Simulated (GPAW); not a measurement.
# The K edge of Mg, by direction of the field

Mg, tetragonal, space group I4/mmm (No. 139), a = 3.672 Å and c = 3.359 Å. The nearest neighbours of the Mg atom in question are 14 Mg at 3.09 to 3.67 Å. The Mg K edge was computed with LDA in GPAW, from dipole transitions into the empty bands. One of the 15 atoms of the repeated cell carries a core hole, and the excited electron sits in the lowest empty state. The lines are broadened by a Gaussian of 0.9 eV full width that widens to 3.5 eV at 25 eV.

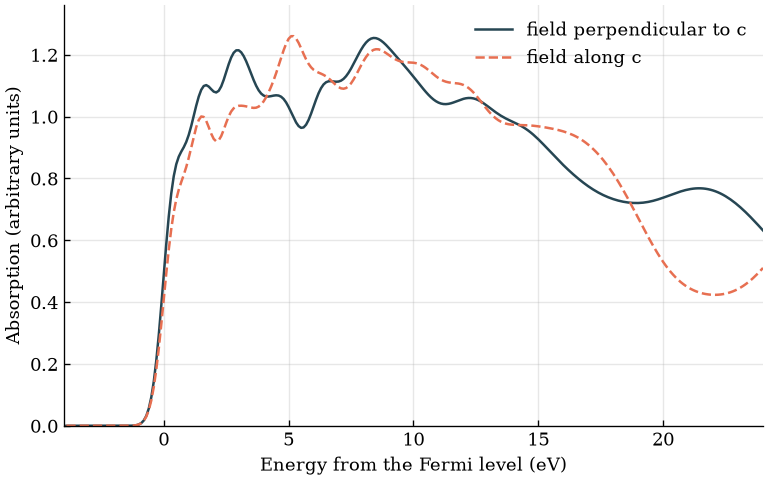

The highest maximum belongs to the field along c, at 5.2 eV; the curve for the field perpendicular to c peaks at 8.4 eV with 99 % of that height. At a K edge the field picks out the empty p states that point along it, so the difference shows how these are oriented. The cell is small for a core hole: its images are 7.7 Å away. Mg normally takes another structure (P6₃/mmc).

The underlying crystal structure is not the ambient form of Mg, or its cell was measured under non-ambient conditions.

Measured cost of the runs behind these results (GPAW, LDA, Mg, cutoff 430 eV), all on 4 MPI ranks of Arm Neoverse V2, shared host:

| run | atoms | k-mesh | spectrum's k-mesh | empty bands | core hole | wall time |
| --- | --- | --- | --- | --- | --- | --- |
| SCF | 1 | 10×10×10 | – | – | – | 2.9 s |
| core-level spectrum | 15 | 4×4×4 | 6×6×6 | 204 | XCH | 10 min |
